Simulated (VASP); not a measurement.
## A VASP study of VO2 (PBEsol + U): structure first, properties next

Wanted: the relaxed cell of VO2 and its properties. The steps: magnetic order: ferromagnetic, magnetic order: antiferromagnetic within the cell, magnetic order: antiferromagnetic, q = (0, 0, 1/2), magnetic order: antiferromagnetic, q = (1/2, 1/2, 1/2), magnetic order: antiferromagnetic, q = (1/2, 1/2, 0), the orders side by side, first try, full relaxation (PBEsol + U), second relaxation, single point with fields (PBEsol + U), band structure (PBEsol + U), total and projected DOS (PBEsol + U), independent-particle dielectric function (PBEsol + U), volume scan with PBEsol + U and fit for PBEsol + U. The start is a cell from a database of measured crystal structures.

Calculated with VASP 6.6.1; PBEsol, DFT+U (V d 5 eV), spin-polarised from a ferromagnetic start; plane waves and PAW (V_sv, O), in the first sound run; inputs show where later runs differ.

The database entry behind the starting cell differs from later determinations by our own check (a about 0.6 % short), so it need not match the best structure at ambient conditions.

**1. The structure**

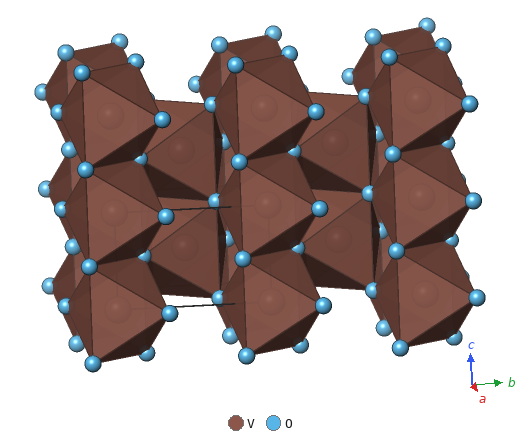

The cell as given, slightly off an axis (vanadium brown, oxygen blue). 1×2×2 cells are drawn. Some periodic images of atoms are drawn too.

Structure file:

```
V O
1.0
     4.53000    0.00000    0.00000
     0.00000    4.53000    0.00000
     0.00000    0.00000    2.86900
V O
2 4
Direct
  0.00000 0.00000 0.00000
  0.50000 0.50000 0.50000
  0.30500 0.30500 0.00000
  0.19500 0.80500 0.50000
  0.69500 0.69500 0.00000
  0.80500 0.19500 0.50000
```

**2. Magnetic order: ferromagnetic**

The properties of a magnet depend on its order, so a few collinear patterns are compared first on the cell as listed, beginning with all moments parallel. PBEsol restores the gradient expansion of exchange and is tuned for the cells of solids. A Hubbard U penalises fractional filling of the localised shell, which semilocal functionals favour.

Input file INCAR:

```
SYSTEM = VO2
PREC = Accurate
ENCUT = 520
EDIFF = 1E-06
NELM = 100
ISMEAR = 0
SIGMA = 0.05
LREAL = .FALSE.
ALGO = Normal
GGA = PS
NBANDS = 37
ISPIN = 2
MAGMOM = 2 2 0 0 0 0
LDAU = .TRUE.
LDAUTYPE = 2
LDAUL = 2 -1
LDAUU = 5 0
LDAUJ = 0 0
LDAUPRINT = 1
LASPH = .TRUE.
LMAXMIX = 4
LORBIT = 11
LWAVE = .FALSE.
LCHARG = .FALSE.
KPAR = 8
ISIF = 2
```

Input file POSCAR:

```
VO2
1.0
    4.5300000000      0.0000000000      0.0000000000
    0.0000000000      4.5300000000      0.0000000000
    0.0000000000      0.0000000000      2.8690000000
V O
2 4
Direct
    0.0000000000      0.0000000000      0.0000000000
    0.5000000000      0.5000000000      0.5000000000
    0.3050000000      0.3050000000      0.0000000000
    0.1950000000      0.8050000000      0.5000000000
    0.6950000000      0.6950000000      0.0000000000
    0.8050000000      0.1950000000      0.5000000000
```

Input file KPOINTS:

```
Automatic mesh
0
Gamma
5 5 8
0 0 0
```

Potentials, in the order of the species: V_sv and O (PBE family, release 64).

On the command line:

```sh
mpirun -np 8 vasp_std
```

What it wrote:

```text
[banner, memory and clock lines left out]
running    8 mpi-ranks, on    1 nodes
 distrk:  each k-point on    1 cores,    8 groups
 distr:  one band on    1 cores,    1 groups

 POSCAR found type information on POSCAR V O
 POSCAR found :  2 types and       6 ions
|                                                                             |
|           W    W    AA    RRRRR   N    N  II  N    N   GGGG   !!!           |
|           W    W   A  A   R    R  NN   N  II  NN   N  G    G  !!!           |
|           W    W  A    A  R    R  N N  N  II  N N  N  G       !!!           |
|           W WW W  AAAAAA  RRRRR   N  N N  II  N  N N  G  GGG   !            |
|           WW  WW  A    A  R   R   N   NN  II  N   NN  G    G                |
|           W    W  A    A  R    R  N    N  II  N    N   GGGG   !!!           |
|                                                                             |
|     For optimal performance we recommend to set                             |
|       NCORE = 2 up to number-of-cores-per-socket                            |
|     NCORE specifies how many cores store one orbital (NPAR=cpu/NCORE).      |
|     This setting can greatly improve the performance of VASP for DFT.       |
|     The default, NCORE=1 might be grossly inefficient on modern             |
|     multi-core architectures or massively parallel machines. Do your        |
|     Unfortunately you need to use the default for GW and RPA                |
|     calculations (for HF NCORE is supported but not extensively tested      |
|     yet).                                                                   |
|                                                                             |

|                                                                             |
|               ----> ADVICE to this user running VASP <----                  |
|                                                                             |
|     You enforced a specific xc type in the INCAR file but a different       |
|     [... a line on the potential file left out ...]
|     I HOPE YOU KNOW WHAT YOU ARE DOING!                                     |
|                                                                             |

 LDA part: xc-table for (Slater+PW92), standard interpolation
 POSCAR, INCAR and KPOINTS ok, starting setup
 FFT: planning ... GRIDC
 FFT: planning ... GRID_SOFT
 FFT: planning ... GRID
 WAVECAR not read
 entering main loop
       N       E                     dE             d eps       ncg     rms          rms(c)
DAV:   1     0.629211307250E+03    0.62921E+03   -0.27373E+04  4464   0.149E+03
DAV:   2    -0.124797526661E+02   -0.64169E+03   -0.60238E+03  4738   0.469E+02
DAV:   3    -0.613149614543E+02   -0.48835E+02   -0.48160E+02  4937   0.140E+02
DAV:   4    -0.620117811090E+02   -0.69682E+00   -0.69536E+00  5061   0.177E+01
DAV:   5    -0.620183396268E+02   -0.65585E-02   -0.65572E-02  4963   0.179E+00    0.488E+01
DAV:   6    -0.471039078200E+02    0.14914E+02   -0.61485E+01  5235   0.755E+01    0.198E+01
DAV:   7    -0.463707757301E+02    0.73313E+00   -0.18102E+01  4607   0.471E+01    0.196E+01
DAV:   8    -0.460945618402E+02    0.27621E+00   -0.44218E+00  4861   0.142E+01    0.776E+00
DAV:   9    -0.461554729166E+02   -0.60911E-01   -0.48356E-01  5015   0.753E+00    0.220E+00
DAV:  10    -0.462268571264E+02   -0.71384E-01   -0.12994E-01  4850   0.330E+00    0.143E+00
DAV:  11    -0.462456163925E+02   -0.18759E-01   -0.14391E-02  4986   0.127E+00    0.428E-01
DAV:  12    -0.462477985304E+02   -0.21821E-02   -0.27996E-03  4861   0.397E-01    0.221E-01
DAV:  13    -0.462479688292E+02   -0.17030E-03   -0.59523E-04  5026   0.244E-01    0.862E-02
DAV:  14    -0.462480290407E+02   -0.60212E-04   -0.10053E-04  4792   0.892E-02    0.512E-02
DAV:  15    -0.462480357044E+02   -0.66637E-05   -0.60189E-05  4785   0.649E-02    0.238E-02
DAV:  16    -0.462480383474E+02   -0.26430E-05   -0.30310E-06  4287   0.165E-02    0.116E-02
DAV:  17    -0.462480390725E+02   -0.72509E-06   -0.12034E-06  2945   0.986E-03
   1 F= -.46248039E+02 E0= -.46248039E+02  d E =-.137868E-29  mag=     2.0000
```

Elapsed: 27 s, on 8 MPI ranks of AMD EPYC 7R43, shared host; peak memory 2 GiB; 3.4 min of CPU time.

Lines that name or quote the potential files are left out of all logs, and their timing lines are given in words.

From OUTCAR (step 2):

```text
ion  position               nearest neighbor table
   1  0.000  0.000  0.000-   4 1.90   6 1.90   4 1.90   6 1.90   5 1.95   3 1.95
   2  0.500  0.500  0.500-   3 1.90   5 1.90   3 1.90   5 1.90   4 1.95   6 1.95
   3  0.305  0.305  0.000-   2 1.90   2 1.90   1 1.95
   4  0.195  0.805  0.500-   1 1.90   1 1.90   2 1.95
   5  0.695  0.695  0.000-   2 1.90   2 1.90   1 1.95
   6  0.805  0.195  0.500-   1 1.90   1 1.90   2 1.95

  LATTYP: Found a simple tetragonal cell.
 ALAT       =     4.5300000000
 C/A-ratio  =     0.6333333333

 Subroutine GETGRP returns: Found 16 space group operations
 (whereof  8 operations were pure point group operations)

The static configuration has the point symmetry D_2h.
 The point group associated with its full space group is D_4h.

 Found     30 irreducible k-points:

   k-points           NKPTS =     30   k-points in BZ     NKDIM =     30   number of bands    NBANDS=     37

   dimension x,y,z NGX =    36 NGY =   36 NGZ =   24
   dimension x,y,z NGXF=    72 NGYF=   72 NGZF=   48

   ENCUT  =  520.0 eV  38.22 Ry    6.18 a.u.   8.42  8.42  5.33*2*pi/ulx,y,z

   NELECT =      50.0000    total number of electrons

 k-points in reciprocal lattice and weights: Automatic mesh
   0.00000000  0.00000000  0.00000000       0.005
   0.20000000  0.00000000  0.00000000       0.020
   0.40000000  0.00000000  0.00000000       0.020
   0.20000000  0.20000000  0.00000000       0.020
   0.40000000  0.20000000  0.00000000       0.040
   0.40000000  0.40000000  0.00000000       0.020
   0.00000000  0.00000000  0.12500000       0.010
   0.20000000  0.00000000  0.12500000       0.040
   0.40000000  0.00000000  0.12500000       0.040
[...]
0.40000000  0.20000000  0.50000000       0.040
   0.40000000  0.40000000  0.50000000       0.020

atom =   1  type =  1  l = 2

 onsite density matrix

spin component  1

  0.5205  0.0000  0.2522  0.0000 -0.0000
  0.0000  0.2370  0.0000 -0.0963  0.0000
  0.2522  0.0000  0.7898  0.0000  0.0000
  0.0000 -0.0963  0.0000  0.2370  0.0000
 -0.0000  0.0000  0.0000  0.0000  0.1418

spin component  2

  0.2212  0.0000 -0.0998  0.0000 -0.0000
  0.0000  0.2079  0.0000 -0.0991  0.0000
 -0.0998  0.0000  0.1342  0.0000  0.0000
  0.0000 -0.0991  0.0000  0.2079  0.0000
 -0.0000  0.0000  0.0000  0.0000  0.1067

 occupancies and eigenvectors

  o =  0.0689  v =  0.0000  0.0000  0.0000  0.0000  0.0000 -0.5479  0.0000 -0.8366  0.0000  0.0000      0.0000  0.0000  0.0000  0.0000  0.0000  0.0000  0.0000  0.0000  0.0000  0.0000
  o =  0.1067  v =  0.0000  0.0000  0.0000  0.0000  0.0000 -0.0000 -0.0000 -0.0000  0.0000 -1.0000      0.0000  0.0000  0.0000  0.0000  0.0000  0.0000  0.0000  0.0000  0.0000  0.0000
  o =  0.1088  v =  0.0000  0.0000  0.0000  0.0000  0.0000  0.0000 -0.7071  0.0000 -0.7071  0.0000      0.0000  0.0000  0.0000  0.0000  0.0000  0.0000  0.0000  0.0000  0.0000  0.0000
  o =  0.1407  v =  0.0000 -0.7071  0.0000 -0.7071  0.0000  0.0000  0.0000  0.0000  0.0000  0.0000      0.0000  0.0000  0.0000  0.0000  0.0000  0.0000  0.0000  0.0000  0.0000  0.0000
  o =  0.1418  v =  0.0000  0.0000 -0.0000  0.0000  1.0000  0.0000  0.0000  0.0000  0.0000  0.0000      0.0000  0.0000  0.0000  0.0000  0.0000  0.0000  0.0000  0.0000  0.0000  0.0000
  o =  0.2865  v =  0.0000  0.0000  0.0000  0.0000  0.0000 -0.8366  0.0000  0.5479  0.0000  0.0000      0.0000  0.0000  0.0000  0.0000  0.0000  0.0000  0.0000  0.0000  0.0000  0.0000
  o =  0.3070  v =  0.0000  0.0000  0.0000  0.0000  0.0000  0.0000 -0.7071  0.0000  0.7071  0.0000      0.0000  0.0000  0.0000  0.0000  0.0000  0.0000  0.0000  0.0000  0.0000  0.0000
  o =  0.3333  v =  0.0000 -0.7071  0.0000  0.7071  0.0000  0.0000  0.0000  0.0000  0.0000  0.0000      0.0000  0.0000  0.0000  0.0000  0.0000  0.0000  0.0000  0.0000  0.0000  0.0000
  o =  0.3692  v = -0.8576  0.0000  0.5143  0.0000  0.0000  0.0000  0.0000  0.0000  0.0000  0.0000      0.0000  0.0000  0.0000  0.0000  0.0000  0.0000  0.0000  0.0000  0.0000  0.0000
  o =  0.9411  v = -0.5143 -0.0000 -0.8576  0.0000 -0.0000  0.0000  0.0000  0.0000  0.0000  0.0000      0.0000  0.0000  0.0000  0.0000  0.0000  0.0000  0.0000  0.0000  0.0000  0.0000

atom =   2  type =  1  l = 2

 onsite density matrix

spin component  1

  0.5205  0.0000 -0.2522  0.0000  0.0000
  0.0000  0.2370  0.0000  0.0963  0.0000
 -0.2522  0.0000  0.7898  0.0000 -0.0000
  0.0000  0.0963  0.0000  0.2370  0.0000
  0.0000  0.0000 -0.0000  0.0000  0.1418

spin component  2

  0.2212  0.0000  0.0998  0.0000  0.0000
  0.0000  0.2079  0.0000  0.0991  0.0000
  0.0998  0.0000  0.1342  0.0000 -0.0000
  0.0000  0.0991  0.0000  0.2079  0.0000
  0.0000  0.0000 -0.0000  0.0000  0.1067

 occupancies and eigenvectors

  o =  0.0689  v =  0.0000  0.0000  0.0000  0.0000  0.0000 -0.5479 -0.0000  0.8366  0.0000  0.0000      0.0000  0.0000  0.0000  0.0000  0.0000  0.0000  0.0000  0.0000  0.0000  0.0000
  o =  0.1067  v =  0.0000  0.0000  0.0000  0.0000  0.0000 -0.0000  0.0000  0.0000  0.0000 -1.0000      0.0000  0.0000  0.0000  0.0000  0.0000  0.0000  0.0000  0.0000  0.0000  0.0000
  o =  0.1088  v =  0.0000  0.0000  0.0000  0.0000  0.0000  0.0000  0.7071  0.0000 -0.7071  0.0000      0.0000  0.0000  0.0000  0.0000  0.0000  0.0000  0.0000  0.0000  0.0000  0.0000
  o =  0.1407  v =  0.0000  0.7071  0.0000 -0.7071  0.0000  0.0000  0.0000  0.0000  0.0000  0.0000      0.0000  0.0000  0.0000  0.0000  0.0000  0.0000  0.0000  0.0000  0.0000  0.0000
  o =  0.1418  v =  0.0000 -0.0000  0.0000  0.0000  1.0000  0.0000  0.0000  0.0000  0.0000  0.0000      0.0000  0.0000  0.0000  0.0000  0.0000  0.0000  0.0000  0.0000  0.0000  0.0000
  o =  0.2865  v =  0.0000  0.0000  0.0000  0.0000  0.0000 -0.8366 -0.0000 -0.5479  0.0000  0.0000      0.0000  0.0000  0.0000  0.0000  0.0000  0.0000  0.0000  0.0000  0.0000  0.0000
  o =  0.3070  v =  0.0000  0.0000  0.0000  0.0000  0.0000  0.0000  0.7071  0.0000  0.7071  0.0000      0.0000  0.0000  0.0000  0.0000  0.0000  0.0000  0.0000  0.0000  0.0000  0.0000
  o =  0.3333  v =  0.0000  0.7071  0.0000  0.7071  0.0000  0.0000  0.0000  0.0000  0.0000  0.0000      0.0000  0.0000  0.0000  0.0000  0.0000  0.0000  0.0000  0.0000  0.0000  0.0000
  o =  0.3692  v = -0.8576  0.0000 -0.5143  0.0000  0.0000  0.0000  0.0000  0.0000  0.0000  0.0000      0.0000  0.0000  0.0000  0.0000  0.0000  0.0000  0.0000  0.0000  0.0000  0.0000
  o =  0.9411  v = -0.5143  0.0000  0.8576  0.0000 -0.0000  0.0000  0.0000  0.0000  0.0000  0.0000      0.0000  0.0000  0.0000  0.0000  0.0000  0.0000  0.0000  0.0000  0.0000  0.0000

 average (electrostatic) potential at core
       1 -76.0244       2 -76.0244       3 -69.0021       4 -69.0021       5 -69.0021
       6 -69.0021

 E-fermi :   5.5709

 spin component 1
 k-point     1 :       0.0000    0.0000    0.0000
  band No.  band energies     occupation
    ...
     22       3.8291      1.00000
     23       4.4010      1.00000
     24       4.6537      1.00000
     25       4.6537      1.00000
     26       5.1351      1.00000
     27       7.1185      0.00000
     28       7.1185      0.00000
     29       7.1434      0.00000
     30       7.7487      0.00000
     31       9.2256      0.00000
    ...

 k-point     2 :       0.2000    0.0000    0.0000
  band No.  band energies     occupation
    ...
     22       3.7783      1.00000
     23       4.1297      1.00000
     24       4.2353      1.00000
     25       4.6294      1.00000
     26       5.0046      1.00000
     27       7.2683      0.00000
     28       7.3412      0.00000
     29       7.4245      0.00000
     30       8.2081      0.00000
     31       9.0439      0.00000
    ...

 k-point     3 :       0.4000    0.0000    0.0000
  band No.  band energies     occupation
    ...
     22       3.6098      1.00000
     23       3.9170      1.00000
     24       4.1566      1.00000
     25       4.5862      1.00000
     26       4.6557      1.00000
     27       7.5627      0.00000
     28       7.6327      0.00000
     29       7.9743      0.00000
     30       8.5478      0.00000
     31       9.2308      0.00000
    ...

 k-point     4 :       0.2000    0.2000    0.0000
  band No.  band energies     occupation
    ...
     22       3.5684      1.00000
     23       4.0126      1.00000
     24       4.0772      1.00000
     25       4.4890      1.00000
     26       4.8795      1.00000
     27       7.1237      0.00000
     28       7.6048      0.00000
     29       7.6888      0.00000
     30       8.4176      0.00000
     31       8.9366      0.00000
    ...

 k-point     5 :       0.4000    0.2000    0.0000
  band No.  band energies     occupation
    ...
     22       3.5905      1.00000
     23       3.6798      1.00000
     24       3.9061      1.00000
     25       4.4599      1.00000
     26       4.5128      1.00000
     27       7.3050      0.00000
     28       7.6016      0.00000
     29       8.1645      0.00000
     30       8.6147      0.00000
     31       9.1109      0.00000
    ...

 k-point     6 :       0.4000    0.4000    0.0000
  band No.  band energies     occupation
    ...
     22       3.5399      1.00000
     23       3.5495      1.00000
     24       3.7216      1.00000
     25       4.0828      1.00000
     26       4.2007      1.00000
     27       7.1329      0.00000
     28       7.3107      0.00000
     29       8.4761      0.00000
     30       8.6403      0.00000
     31       9.0880      0.00000
    ...

  Total        1.6004740      1.6004740      8.7796015     -0.0000000      0.0000000      0.0000000
  in kB       43.5544211     43.5544211    238.9232609     -0.0000000      0.0000000      0.0000000
  external PRESSURE =     108.6773677 kB  Pullay stress =       0.0000000 kB

  energy-cutoff  :      520.00
  volume of cell :       58.87
      direct lattice vectors                 reciprocal lattice vectors
     4.530000000  0.000000000  0.000000000     0.220750552  0.000000000  0.000000000
     0.000000000  4.530000000  0.000000000     0.000000000  0.220750552  0.000000000
     0.000000000  0.000000000  2.869000000     0.000000000  0.000000000  0.348553503

 POSITION                                       TOTAL-FORCE (eV/Angst)
 -----------------------------------------------------------------------------------
      0.00000      0.00000      0.00000         0.000000      0.000000      0.000000
      2.26500      2.26500      1.43450         0.000000      0.000000      0.000000
      1.38165      1.38165      0.00000        -0.652188     -0.652188      0.000000
      0.88335      3.64665      1.43450         0.652188     -0.652188      0.000000
      3.14835      3.14835      0.00000         0.652188      0.652188      0.000000
      3.64665      0.88335      1.43450        -0.652188      0.652188      0.000000
 -----------------------------------------------------------------------------------
    total drift:                                0.000000      0.000000      0.000000

  FREE ENERGIE OF THE ION-ELECTRON SYSTEM (eV)
  ---------------------------------------------------
  free  energy   TOTEN  =       -46.2480390725 eV

  energy  without entropy=      -46.2480390725  energy(sigma->0) =      -46.24803907

 total charge
# of ion       s       p       d       tot
------------------------------------------
    1        2.308   6.376   2.770  11.454
    2        2.308   6.376   2.770  11.454
    3        1.565   3.509   0.000   5.074
    4        1.565   3.509   0.000   5.074
    5        1.565   3.509   0.000   5.074
    6        1.565   3.509   0.000   5.074
--------------------------------------------------
tot         10.875  26.788   5.540  43.203

 magnetization (x)
# of ion       s       p       d       tot
------------------------------------------
    1        0.015   0.014   1.046   1.074
    2        0.015   0.014   1.046   1.074
    3       -0.002  -0.044   0.000  -0.046
    4       -0.002  -0.044   0.000  -0.046
    5       -0.002  -0.044   0.000  -0.046
    6       -0.002  -0.044   0.000  -0.046
--------------------------------------------------
tot          0.020  -0.147   2.091   1.965

[... 6 further parts left out ...]
```

The gap is read on the k-mesh alone, so it is an upper bound where the band edges lie off the mesh. The PAW data sets were made with PBE, which is usual practice but a small mismatch for other functionals. At this level the cell is under a pressure of 10.9 GPa, so at these settings it is away from equilibrium.

Numbers from this step:

| Property | Result |
| --- | --- |
| electronic steps | 17 |
| electrons | 50 |
| bands | 37 |
| irreducible k points | 30 |
| symmetry operations | 16 |
| free energy (TOTEN) | -46.25 eV |
| Fermi energy | 5.571 eV |
| pressure | 10.87 GPa |
| moment of the cell, from the last line of the log | 2 μB |
| metallic | no |
| valence top at k | 0.2, 0.2, 0.25 |
| conduction bottom at k | 0.4, 0.2, 0.5 |
| least direct gap at k | 0.2, 0.2, 0.25 |
| gap on the k-mesh | 1.482 eV |
| least direct gap on the k-mesh | 1.694 eV |

Spin moment in the PAW sphere by atom:

```tsv
atom	spin moment in the PAW sphere (μB)
V1	1.07
V2	1.07
O3	-0.05
O4	-0.05
O5	-0.05
O6	-0.05
```

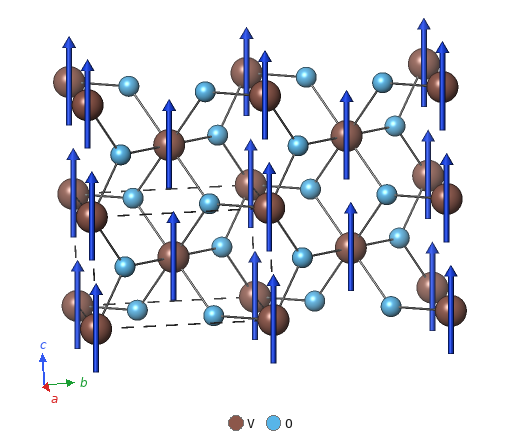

Spin moment in the PAW sphere as arrows, the longest 1.07 μB. Up and down stand for the sign. Arrows give size and sign along the axis of quantisation, drawn up and down the page. 1×2×2 cells are drawn. Some periodic images of atoms are drawn too.

Force by atom:

```tsv
atom	x (eV/Å)	y (eV/Å)	z (eV/Å)	size
V1	0.000	0.000	0.000	0.000
V2	0.000	0.000	0.000	0.000
O3	-0.652	-0.652	0.000	0.922
O4	0.652	-0.652	0.000	0.922
O5	0.652	0.652	0.000	0.922
O6	-0.652	0.652	0.000	0.922
```

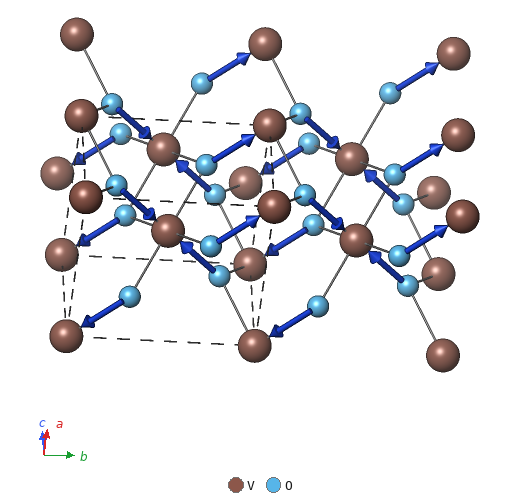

Force as arrows, the longest 0.922 eV/Å. 1×2×2 cells are drawn. Some periodic images of atoms are drawn too.

The run ends ferromagnetic with a largest moment of 1.07 μB, and the mesh shows a gap of 1.48 eV.

(Part 1 of 14 ends here.)

[Lines on the potential files, build, host, timing and source positions are cut from VASP's logs without a mark.]

[Logs are printed without paths, hosts, clocks, repeated set-up lines and the standing remarks that a program may print on its own settings, such as how far it seeks lower states.]

[Hosts, paths, dates, database ids (printed as entryN), source tags and the programs' standing remarks are cut or masked in the printed files.]

[A measured line is paired with the nearest computed mode of its activity, which favours agreement.]

[In band tables of VASP the shares of atoms and orbitals are scaled to a sum of 1 inside the atoms' spheres.]
